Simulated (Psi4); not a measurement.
# C3H6O (SMILES CC(C)=O) at M06-L/cc-pVDZ

What is the energy change on altering one bond length of C3H6O at M06-L/cc-pVDZ? 

The calculation is run with Psi4 1.11.

1 further run of the same task is left out (set aside as unsound or not needed).

**The experiment to reproduce.**

From NIST CCCBDB, for the gas: dipole moment 2.88 D.

The runs below are set against these values where they give the same quantity.

### Step 1. The structure to begin with

C3H6O has 10 atoms, charge 0, and is taken as a singlet. SMILES: `CC(C)=O`. The shape is that of a PBE0-D4/def2-TZVP optimisation.

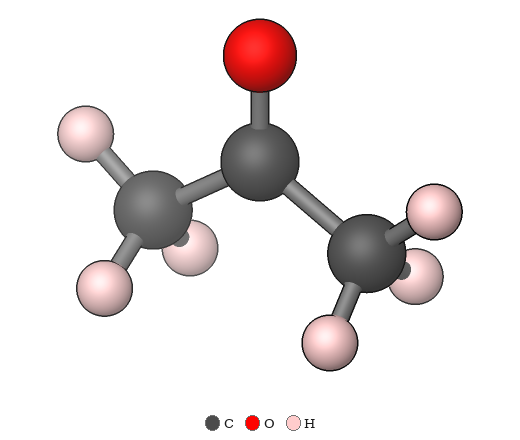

The structure, seen from a chosen angle (carbon dark grey, oxygen red, hydrogen pink).

### Step 2. Energy and forces at M06-L/cc-pVDZ

File input.dat:

```
memory 1600 MB

molecule {
  0 1
  C
  C 1 r2
  C 2 r3 1 a3
  O 2 r4 1 a4 3 d4
  H 1 r5 2 a5 4 d5
  H 1 r6 5 a6 2 d6
  H 1 r7 5 a7 6 d7
  H 3 r8 2 a8 4 d8
  H 3 r9 8 a9 2 d9
  H 3 r10 9 a10 8 d10

  r2 = 1.506179
  r3 = 1.506189
  a3 = 116.35719
  r4 = 1.205609
  a4 = 121.81998
  d4 = -179.99153
  r5 = 1.093376
  a5 = 110.61036
  d5 = 126.77407
  r6 = 1.09418
  a6 = 106.7608
  d6 = -119.2902
  r7 = 1.088323
  a7 = 110.0755
  d7 = -118.78294
  r8 = 1.09417
  a8 = 109.69708
  d8 = -115.83878
  r9 = 1.088269
  a9 = 109.524
  d9 = -120.98692
  r10 = 1.093422
  a10 = 110.06509
  d10 = 117.08016
  symmetry c1
}

set globals {
  basis                cc-pVDZ
  puream               true
  e_convergence        1e-09
  d_convergence        1e-08
  scf_type             pk
  dft_radial_points    99
  dft_spherical_points 590
}

E, wfn = gradient("m06-l", return_wfn=True)
oeprop(wfn, "WIBERG_LOWDIN_INDICES", "MULLIKEN_CHARGES", "QUADRUPOLE")
```

Launch:

```
$ psi4 input.dat output.dat -n 1
```

output.dat:

```text
[...]
  Running in c1 symmetry.
[...]
  Nuclear repulsion =  119.918717726116711
[...]
  Multiplicity = 1
[...]
  Nalpha       = 16
  Nbeta        = 16
[...]
    Number of basis functions: 86
[...]
   @RKS iter   1:  -192.80231401911948   -2.92608e-01   9.39113e-03 DIIS/ADIIS
[...]
   @RKS iter  11:  -193.14128594371496   -3.18323e-12   4.88873e-09 DIIS
[...]
  @RKS Final Energy:  -193.14128594371496
   => Energetics <=
    Nuclear Repulsion Energy =            119.9187177261167108
    One-Electron Energy =                -498.4399464225826932
    Two-Electron Energy =                 212.5066947473557377
    DFT Exchange-Correlation Energy =     -27.1267519946047138
    Empirical Dispersion Energy =           0.0000000000000000
    VV10 Nonlocal Energy =                  0.0000000000000000
    Total Energy =                       -193.1412859437149621
[...]
  -Total Gradient:
     Atom            X                  Y                   Z
    ------   -----------------  -----------------  -----------------
       1       -0.000132677576     0.001086280438    -0.004601802622
       2        0.000006608225     0.009960896074     0.006171258308
       3        0.000148428328    -0.003627386706     0.003065865300
       4       -0.000002597348    -0.013869009563    -0.008609520510
       5       -0.002694747416     0.002407996003     0.002390475993
       6        0.003019053407     0.001714586005     0.002230209410
       7       -0.000233577971    -0.003835017236     0.002165335807
       8       -0.003016720003     0.002766714869     0.000545437456
       9        0.000228558025     0.000225089171    -0.004433010991
      10        0.002678471858     0.003195252415     0.001091407341
[...]
 Multipole Moments:
 ------------------------------------------------------------------------------------
     Multipole            Electronic (a.u.)      Nuclear  (a.u.)        Total (a.u.)
 ------------------------------------------------------------------------------------
 L = 1.  Multiply by 2.5417464519 to convert [e a0] to [Debye]
 Dipole X            :          0.0000898           -0.0002012           -0.0001114
 Dipole Y            :          3.3963572           -4.3127197           -0.9163625
 Dipole Z            :          2.1076508           -2.6762952           -0.5686444
 Magnitude           :                                                    1.0784604
 L = 2.  Multiply by 1.3450342976 to convert [e a0^2] to [Debye ang]
 Quadrupole XX       :        -28.5995069           11.0057243          -17.5937825
 Quadrupole XY       :          0.0569017           -0.0856552           -0.0287536
[...]
```

Run time: 49 s. Hardware: 1 thread of Intel Xeon Platinum 8488C (Sapphire Rapids), shared host; peak memory 1 GiB.

### Step 3. The distorted shape, same level

File job.json:

```json
{
  "schema_name": "qcschema_input",
  "schema_version": 1,
  "molecule": {
    "schema_name": "qcschema_molecule",
    "schema_version": 2,
    "symbols": ["C", "C", "C", "O", "H", "H", "H", "H", "H", "H"],
    "geometry": [-2.15792173, 2.04616332, -1.26038307, 0.94108361, 0.08825021, -0.75702429, 0.99229519, -1.63688077, 1.50630069, 2.71175699, 0.25473508, -2.18093292, -3.80916441, 0.80423531, -1.27134349, -2.41303475, 3.3634914, 0.31281392, -2.05266398, 3.09628413, -3.02557625, -0.44200694, -3.11067817, 1.29181678, 2.84725035, -2.50502095, 1.69281666, 0.52175338, -0.593374, 3.22651839],
    "molecular_charge": 0,
    "molecular_multiplicity": 1,
    "fix_symmetry": "c1",
    "fix_com": true,
    "fix_orientation": true
  },
  "driver": "gradient",
  "model": {
    "method": "m06-l",
    "basis": "cc-pVDZ"
  },
  "keywords": {
    "puream": true,
    "e_convergence": 1e-09,
    "d_convergence": 1e-08,
    "scf_type": "pk",
    "dft_radial_points": 99,
    "dft_spherical_points": 590,
    "scf_properties": ["MULLIKEN_CHARGES", "DIPOLE", "MAYER_INDICES"]
  }
}
```

Launch:

```
$ psi4 --qcschema job.json -n 1 --memory 1600MB
```

stdout, shortened:

```text
[...]
  Running in c1 symmetry.
[...]
  Nuclear repulsion =  112.315752122052004
[...]
  Multiplicity = 1
[...]
  Nalpha       = 16
  Nbeta        = 16
[...]
    Number of basis functions: 86
[...]
   @RKS iter   1:  -192.76525894316072   -5.84765e-01   9.33423e-03 DIIS/ADIIS
[...]
   @RKS iter  12:  -193.09546735428063   -1.59162e-12   4.16319e-09 DIIS
[...]
  @RKS Final Energy:  -193.09546735428063
   => Energetics <=
    Nuclear Repulsion Energy =            112.3157521220520039
    One-Electron Energy =                -483.1736206601069625
    Two-Electron Energy =                 204.7424943506254920
    DFT Exchange-Correlation Energy =     -26.9800931668511588
    Empirical Dispersion Energy =           0.0000000000000000
    VV10 Nonlocal Energy =                  0.0000000000000000
    Total Energy =                       -193.0954673542806290
[...]
 Multipole Moments:
[...]
  Mulliken Charges: (a.u.)
   Center  Symbol    Alpha    Beta     Spin     Total
       1     C     3.11938  3.11938  0.00000 -0.23876
       2     C     2.95798  2.95798  0.00000  0.08403
       3     C     3.03044  3.03044  0.00000 -0.06087
       4     O     4.10800  4.10800  0.00000 -0.21599
       5     H     0.46913  0.46913  0.00000  0.06173
       6     H     0.46738  0.46738  0.00000  0.06524
       7     H     0.46246  0.46246  0.00000  0.07508
       8     H     0.45955  0.45955  0.00000  0.08090
       9     H     0.46328  0.46328  0.00000  0.07344
      10     H     0.46240  0.46240  0.00000  0.07520
[...]
  -Total Gradient:
     Atom            X                  Y                   Z
    ------   -----------------  -----------------  -----------------
       1       -0.044573315210     0.031605818303    -0.013999467807
       2        0.025838100533    -0.024776614603     0.015479349279
       3        0.010756229882    -0.009310960748     0.004876184173
       4        0.020917337200    -0.005849370060    -0.006442305021
       5       -0.000768113795     0.007403306100     0.000971820694
       6       -0.005622837554    -0.001211553533    -0.004449612310
       7       -0.006638349552     0.000395816823     0.005663697471
       8        0.003100614532     0.001962532261     0.000074657355
       9       -0.004636596107     0.001471761877     0.000685920903
      10        0.001640330388    -0.001690937115    -0.002870298348
[...]
```

Wall time 51 s (1 thread of Intel Xeon Platinum 8488C (Sapphire Rapids), shared host); peak memory 0.99 GiB.

### Step 4. Summary of results

At M06-L/cc-pVDZ:

```
                                                         quantity          value
                                        first shape: total energy  -193.14129 Eh
                                       first shape: dipole moment         2.74 D
                                         first shape: HOMO energy       -5.64 eV
                                         first shape: LUMO energy       -0.92 eV
                                       first shape: HOMO–LUMO gap        4.72 eV
                            first shape: largest force on an atom     0.839 eV/Å
                                    distorted shape: total energy  -193.09547 Eh
                                   distorted shape: dipole moment         2.44 D
                                     distorted shape: HOMO energy       -5.78 eV
                                     distorted shape: LUMO energy       -1.17 eV
                                   distorted shape: HOMO–LUMO gap        4.61 eV
                        distorted shape: largest force on an atom     2.901 eV/Å
energy change with the C1–C2 bond stretched from 1.506 to 1.958 Å       1.247 eV
```

What this shows: With the C1–C2 bond stretched from 1.506 to 1.958 Å the energy rises by 1.25 eV (29 kcal/mol). The first shape isn't relaxed at this level, so the change isn't measured from a minimum. The largest force (first shape) is 0.84 eV/Å: the shape isn't a stationary point for this species at this level. Experiment gives 2.88 D for the dipole moment (NIST CCCBDB), so the computed value is 0.14 D (5 %) too low. Mulliken charges (distorted shape) run from -0.24 on C1 to +0.08 on C2.
